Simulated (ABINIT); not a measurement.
Run report: AlRh, phonon bands calculation (part 1 of 4)

The run: phonon bands calculation of AlRh (2 atoms in the cell). Method and program: Kohn-Sham DFT of a periodic cell, LDA, PseudoDojo NC SR LDA v0.4.1 standard, no spin polarisation (ABINIT 10.8.3).

The structure derives from a Materials Project entry.

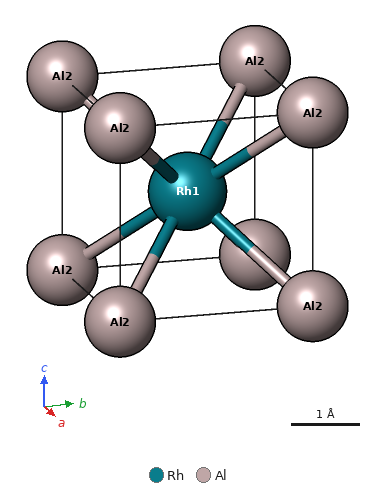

**Figure 1.** The input geometry (ball-and-stick view of the cell of the calculation, seen slightly off an axis; atoms are numbered from 1 in the order of the input). An atom can appear more than once, as a periodic image. Near neighbours in the periodic cell (some may lie outside the picture): Rh has 8 Al at 2.58 Å; Al has 8 Rh at 2.58 Å.

### Input file
```
# Datasets
ndtset 5

# Pseudopotentials
pp_dirpath "./"
pseudos "Rh.upf, Al.upf"

# Structure
acell 2.97732247 2.97732247 2.97732247 Angstrom
rprim
     1.0000000000     0.0000000000     0.0000000000
     0.0000000000     1.0000000000     0.0000000000
     0.0000000000     0.0000000000     1.0000000000
ntypat 2
znucl 45 13
natom 2
typat 1 2
xred
            1/2            1/2            1/2
            0.0            0.0            0.0

# Plane-wave basis
ecut 40.0

# k points
ngkpt 8 8 8
nshiftk 1
shiftk 0.0 0.0 0.0

# Exchange and correlation
ixc 7

# Bands and occupations
nband 18
occopt 6
tsmear 0.00499791

# SCF cycle
nstep 80

# Output
prteig 0
prtebands 0
prtwf 0
prtden 0
prtpot 0

# Dataset 1: ground state
kptopt1 1
tolvrs1 1.0e-15
prtwf1 1
tolwfr1 1.0e-14
nbdbuf1 4
nline1 6

# Dataset 2: response at q = 0 to atomic displacements
rfphon2 1
rfatpol2 1 2
rfdir2 1 1 1
getwfk2 1
kptopt2 2
nqpt2 1
qpt2 0.0 0.0 0.0
tolvrs2 1.0e-9

# Dataset 3: atomic displacements at q = 0.5 0.0 0.0
rfphon3 1
rfatpol3 1 2
rfdir3 1 1 1
getwfk3 1
kptopt3 3
nqpt3 1
qpt3 1/2 0.0 0.0
tolvrs3 1.0e-9

# Dataset 4: atomic displacements at q = 0.5 0.5 0.0
rfphon4 1
rfatpol4 1 2
rfdir4 1 1 1
getwfk4 1
kptopt4 3
nqpt4 1
qpt4 1/2 1/2 0.0
tolvrs4 1.0e-9

# Dataset 5: atomic displacements at q = 0.5 0.5 0.5
rfphon5 1
rfatpol5 1 2
rfdir5 1 1 1
getwfk5 1
kptopt5 3
nqpt5 1
qpt5 1/2 1/2 1/2
tolvrs5 1.0e-9
```

### File mrgddb.in
```
merged_DDB
AlRh
5
runo_DS1_DDB
runo_DS2_DDB
runo_DS3_DDB
runo_DS4_DDB
runo_DS5_DDB
```

### File anaddb.abi
```
ddb_filepath "merged_DDB"
output_file "anaddb.abo"
outdata_prefix "ana"
asr 1
chneut 0
dipdip 0
dieflag 0
enunit 0
ifcflag 1
brav 1
ngqpt 2 2 2
nqshft 1
q1shft 0.0 0.0 0.0
nqpath 6
ndivsm 6
qpath
     0.0000000000     0.0000000000     0.0000000000
     0.0000000000     0.5000000000     0.0000000000
     0.5000000000     0.5000000000     0.0000000000
     0.0000000000     0.0000000000     0.0000000000
     0.5000000000     0.5000000000     0.5000000000
     0.0000000000     0.5000000000     0.0000000000
prtdos 2
ng2qpt 20 20 20
dosdeltae 2.0e-5
```

Run as:
```bash
mpirun --bind-to none -np 4 abinit run.abi > log 2>&1
mrgddb < mrgddb.in > mrgddb.log 2>&1
anaddb anaddb.abi > anaddb.log 2>&1
```

### Output
```
.Version 10.8.3 of ABINIT
 DATASET    1 : space group Pm -3 m (#221); Bravais cP (primitive cubic)
================================================================================
 Values of the parameters that define the memory need for DATASET  1.
     intxc =       0    ionmov =       0      iscf =       7    lmnmax =       6
     lnmax =       6     mgfft =      36  mpssoang =       3    mqgrid =    3001
     natom =       2  nloc_mem =       1    nspden =       1   nspinor =       1
    nsppol =       1      nsym =      48    n1xccc =    2501    ntypat =       2
    occopt =       6   xclevel =       1
       mpw =        2192          nfft =       46656          nkpt =          35
================================================================================
================================================================================

 DATASET    2 : space group Pm -3 m (#221); Bravais cP (primitive cubic)
================================================================================
 Values of the parameters that define the memory need for DATASET  2 (RF).
     intxc =       0      iscf =       7    lmnmax =       6     lnmax =       6
     mgfft =      36  mpssoang =       3    mqgrid =    3001     natom =       2
  nloc_mem =       1    nspden =       1   nspinor =       1    nsppol =       1
      nsym =      48    n1xccc =    2501    ntypat =       2    occopt =       6
   xclevel =       1
      nfft =       46656          nkpt =         260
================================================================================
================================================================================

 DATASET    3 : space group Pm -3 m (#221); Bravais cP (primitive cubic)
================================================================================
 Values of the parameters that define the memory need for DATASET  3 (RF).
     intxc =       0      iscf =       7    lmnmax =       6     lnmax =       6
     mgfft =      36  mpssoang =       3    mqgrid =    3001     natom =       2
  nloc_mem =       1    nspden =       1   nspinor =       1    nsppol =       1
      nsym =      48    n1xccc =    2501    ntypat =       2    occopt =       6
   xclevel =       1
      nfft =       46656          nkpt =         512
================================================================================
================================================================================

 DATASET    4 : space group Pm -3 m (#221); Bravais cP (primitive cubic)
================================================================================
 Values of the parameters that define the memory need for DATASET  4 (RF).
     intxc =       0      iscf =       7    lmnmax =       6     lnmax =       6
     mgfft =      36  mpssoang =       3    mqgrid =    3001     natom =       2
  nloc_mem =       1    nspden =       1   nspinor =       1    nsppol =       1
      nsym =      48    n1xccc =    2501    ntypat =       2    occopt =       6
   xclevel =       1
      nfft =       46656          nkpt =         512
================================================================================
================================================================================

 DATASET    5 : space group Pm -3 m (#221); Bravais cP (primitive cubic)
================================================================================
 Values of the parameters that define the memory need for DATASET  5 (RF).
     intxc =       0      iscf =       7    lmnmax =       6     lnmax =       6
     mgfft =      36  mpssoang =       3    mqgrid =    3001     natom =       2
  nloc_mem =       1    nspden =       1   nspinor =       1    nsppol =       1
      nsym =      48    n1xccc =    2501    ntypat =       2    occopt =       6
   xclevel =       1
      nfft =       46656          nkpt =         512
================================================================================
================================================================================

--------------------------------------------------------------------------------
------------- Echo of variables that govern the present computation ------------
--------------------------------------------------------------------------------
 -outvars: echo values of preprocessed input variables --------
            acell      5.6263240568E+00  5.6263240568E+00  5.6263240568E+00 Bohr
              amu      1.02905500E+02  2.69815390E+01
             ecut      4.00000000E+01 Hartree
           getwfk1          0
           getwfk2          1
           getwfk3          1
           getwfk4          1
           getwfk5          1
                       outvar_i_n : Printing only first  50 k-points.
              ixc           7
           jdtset        1    2    3    4    5
                       outvar_i_n : Printing only first  50 k-points.
           kptopt1          1
           kptopt2          2
           kptopt3          3
           kptopt4          3
           kptopt5          3
         kptrlatt        8    0    0      0    8    0      0    0    8
          kptrlen      4.50105925E+01
            natom           2
            nband1         18
            nband2         18
            nband3         18
            nband4         18
            nband5         18
           nbdbuf1          4
           nbdbuf2          2
           nbdbuf3          2
           nbdbuf4          2
           nbdbuf5          2
           ndtset           5
            ngfft          36      36      36
             nkpt1         35
             nkpt2        260
             nkpt3        512
             nkpt4        512
             nkpt5        512
            nline1          6
            nline2          4
            nline3          4
            nline4          4
            nline5          4
             nqpt1          0
             nqpt2          1
             nqpt3          1
             nqpt4          1
             nqpt5          1
            nstep          80
             nsym          48
           ntypat           2
                       prtocc : prtvol=0, do not print more k-points.
                       prtocc : prtvol=0, do not print more k-points.
                       prtocc : prtvol=0, do not print more k-points.
                       prtocc : prtvol=0, do not print more k-points.
           occopt           6
        optdriver1          0
        optdriver2          1
        optdriver3          1
        optdriver4          1
        optdriver5          1
           prtden           0
        prtebands           0
           prteig           0
            prtwf1          1
            prtwf2          0
            prtwf3          0
            prtwf4          0
            prtwf5          0
              qpt1     0.00000000E+00  0.00000000E+00  0.00000000E+00
              qpt2     0.00000000E+00  0.00000000E+00  0.00000000E+00
              qpt3     5.00000000E-01  0.00000000E+00  0.00000000E+00
              qpt4     5.00000000E-01  5.00000000E-01  0.00000000E+00
              qpt5     5.00000000E-01  5.00000000E-01  5.00000000E-01
           rfphon1          0
           rfphon2          1
           rfphon3          1
           rfphon4          1
           rfphon5          1
          spgroup         221
           tolvrs1     1.00000000E-15
           tolvrs2     1.00000000E-09
           tolvrs3     1.00000000E-09
           tolvrs4     1.00000000E-09
           tolvrs5     1.00000000E-09
           tolwfr1     1.00000000E-14
           tolwfr2     0.00000000E+00
           tolwfr3     0.00000000E+00
           tolwfr4     0.00000000E+00
           tolwfr5     0.00000000E+00
           tsmear      4.99791000E-03 Hartree
            typat      1  2
                       outvars : Printing only first  50 k-points.
           xangst      1.4886612350E+00  1.4886612350E+00  1.4886612350E+00
                       0.0000000000E+00  0.0000000000E+00  0.0000000000E+00
            xcart      2.8131620284E+00  2.8131620284E+00  2.8131620284E+00
                       0.0000000000E+00  0.0000000000E+00  0.0000000000E+00
             xred      5.0000000000E-01  5.0000000000E-01  5.0000000000E-01
                       0.0000000000E+00  0.0000000000E+00  0.0000000000E+00
            znucl       45.00000   13.00000

================================================================================

 chkinp: Checking input parameters for consistency, jdtset=   1.

 chkinp: Checking input parameters for consistency, jdtset=   2.

 chkinp: Checking input parameters for consistency, jdtset=   3.

 chkinp: Checking input parameters for consistency, jdtset=   4.

 chkinp: Checking input parameters for consistency, jdtset=   5.

================================================================================
== DATASET  1 ==================================================================

--- !DatasetInfo
iteration_state: {dtset: 1, }
dimensions: {natom: 2, nkpt: 35, mband: 18, nsppol: 1, nspinor: 1, nspden: 1, mpw: 2192, }
cutoff_energies: {ecut:  40.0, pawecutdg:  -1.0, }
electrons: {nelect:   2.00000000E+01, charge:   0.00000000E+00, occopt:   6.00000000E+00, tsmear:   4.99791000E-03, }
meta: {optdriver: 0, ionmov: 0, optcell: 0, iscf: 7, paral_kgb: 0, }
...

 Exchange-correlation functional for the present dataset will be:
  LDA: Perdew-Wang 92 LSD fit to Ceperley-Alder data - ixc=7
  J.P.Perdew and Y.Wang, PRB 45, 13244 (1992)

 Real(R)+Recip(G) space primitive vectors, cartesian coordinates (Bohr,Bohr^-1):
 R(1)=  5.6263241  0.0000000  0.0000000  G(1)=  0.1777359  0.0000000  0.0000000
 R(2)=  0.0000000  5.6263241  0.0000000  G(2)=  0.0000000  0.1777359  0.0000000
 R(3)=  0.0000000  0.0000000  5.6263241  G(3)=  0.0000000  0.0000000  0.1777359
 Unit cell volume ucvol=  1.7810423E+02 bohr^3
 Angles (23,13,12)=  9.00000000E+01  9.00000000E+01  9.00000000E+01 degrees

 getcut: wavevector=  0.0000  0.0000  0.0000  ngfft=  36  36  36
         ecut(hartree)=     40.000   => boxcut(ratio)=   2.24741

 getcut : COMMENT -
  Note that boxcut > 2.2 ; recall that boxcut=Gcut(box)/Gcut(sphere) = 2
  is sufficient for exact treatment of convolution.
  Such a large boxcut is a waste : you could raise ecut
  e.g. ecut=   50.508594 Hartrees makes boxcut=2

--- Pseudopotential description ------------------------------------------------
- pspini: atom type   1  psp file is ./Rh.upf
  45.00000  17.00000  180309                  znucl, zion, pspdat
12 -1012 2 -1 1530                            pspcod,pspxc,lmax,lloc,mmax
     nproj     2     2     2

- pspini: atom type   2  psp file is ./Al.upf
  13.00000   3.00000  180309                  znucl, zion, pspdat
12 -1012 2 -1 1854                            pspcod,pspxc,lmax,lloc,mmax
     nproj     2     2     2

   4.43350986E+02                                ecore*ucvol(ha*bohr**3)
--------------------------------------------------------------------------------

================================================================================

--- !BeginCycle
iteration_state: {dtset: 1, }
solver: {iscf: 7, nstep: 80, nline: 6, wfoptalg: 0, }
tolerances: {tolwfr: 1.00E-14, tolvrs: 1.00E-15, }
...

     iter   Etot(hartree)      deltaE(h)  residm     vres2
 ETOT  1  -119.66886651129    -1.197E+02 9.716E-02 2.331E+02
 ETOT  2  -119.57223094976     9.664E-02 3.046E-05 9.161E+02
 ETOT  3  -119.76624806607    -1.940E-01 1.940E-03 2.652E+00
 ETOT  4  -119.76672516832    -4.771E-04 9.743E-06 1.104E-01
 ETOT  5  -119.76674775871    -2.259E-05 1.812E-07 1.148E-03
 ETOT  6  -119.76674801159    -2.529E-07 3.566E-09 9.287E-05
 ETOT  7  -119.76674803108    -1.948E-08 1.535E-10 6.454E-07
 ETOT  8  -119.76674803122    -1.425E-10 1.185E-12 6.947E-10
 ETOT  9  -119.76674803122    -9.521E-13 9.102E-15 9.413E-13
 ETOT 10  -119.76674803121     4.491E-12 9.651E-15 4.082E-13
 ETOT 11  -119.76674803122    -7.461E-12 9.705E-15 5.851E-15
 ETOT 12  -119.76674803122     7.205E-12 9.691E-15 8.272E-18

 At SCF step   12  max residual=  9.69E-15 < tolwfr=  1.00E-14 AND vres2   =  8.27E-18 < tolvrs=  1.00E-15 =>converged.

 Cartesian components of stress tensor (hartree/bohr^3)
  sigma(1 1)=  2.34835953E-04  sigma(3 2)=  0.00000000E+00
  sigma(2 2)=  2.34835953E-04  sigma(3 1)=  0.00000000E+00
  sigma(3 3)=  2.34835953E-04  sigma(2 1)=  0.00000000E+00

--- !ResultsGS
iteration_state: {dtset: 1, }
comment   : Summary of ground state results
lattice_vectors:
- [  5.6263241,   0.0000000,   0.0000000, ]
- [  0.0000000,   5.6263241,   0.0000000, ]
- [  0.0000000,   0.0000000,   5.6263241, ]
lattice_lengths: [   5.62632,    5.62632,    5.62632, ]
lattice_angles: [ 90.000,  90.000,  90.000, ] # degrees, (23, 13, 12)
lattice_volume:   1.7810423E+02
convergence: {deltae:  7.205E-12, res2:  8.272E-18, residm:  9.691E-15, diffor: null, }
etotal    :  -1.19766748E+02
entropy   :   0.00000000E+00
fermie    :   4.99967130E-01
cartesian_stress_tensor: # hartree/bohr^3
- [  2.34835953E-04,   0.00000000E+00,   0.00000000E+00, ]
- [  0.00000000E+00,   2.34835953E-04,   0.00000000E+00, ]
- [  0.00000000E+00,   0.00000000E+00,   2.34835953E-04, ]
pressure_GPa:  -6.9091E+00
xred      :
- [  5.0000E-01,   5.0000E-01,   5.0000E-01, Rh]
- [  0.0000E+00,   0.0000E+00,   0.0000E+00, Al]
cartesian_forces: # hartree/bohr
- [ -0.00000000E+00,  -0.00000000E+00,  -0.00000000E+00, ]
- [ -0.00000000E+00,  -0.00000000E+00,  -0.00000000E+00, ]
force_length_stats: {min:   0.00000000E+00, max:   0.00000000E+00, mean:   0.00000000E+00, }
...

 Integrated electronic density in atomic spheres:
 ------------------------------------------------
 Atom  Sphere_radius  Integrated_density
    1        2.00000         14.16307505
    2        2.00000          0.96792666
================================================================================

 ----iterations are completed or convergence reached----

 Mean square residual over all n,k,spin=   28.212E-16; max=  96.907E-16
 reduced coordinates (array xred) for    2 atoms
       0.500000000000      0.500000000000      0.500000000000
       0.000000000000      0.000000000000      0.000000000000
 rms dE/dt=  0.0000E+00; max dE/dt=  0.0000E+00; dE/dt below (all hartree)
    1       0.000000000000      0.000000000000      0.000000000000
    2       0.000000000000      0.000000000000      0.000000000000

 cartesian coordinates (angstrom) at end:
    1      1.48866123500000     1.48866123500000     1.48866123500000
    2      0.00000000000000     0.00000000000000     0.00000000000000

 cartesian forces (hartree/bohr) at end:
    1     -0.00000000000000    -0.00000000000000    -0.00000000000000
    2     -0.00000000000000    -0.00000000000000    -0.00000000000000
 frms,max,avg= 0.0000000E+00 0.0000000E+00   0.000E+00  0.000E+00  0.000E+00 h/b
```

Timing: the ABINIT run behind this took 9.2 min on 4 MPI ranks of Intel Xeon 6975P-C (Granite Rapids). The host was shared, so the time is rough.
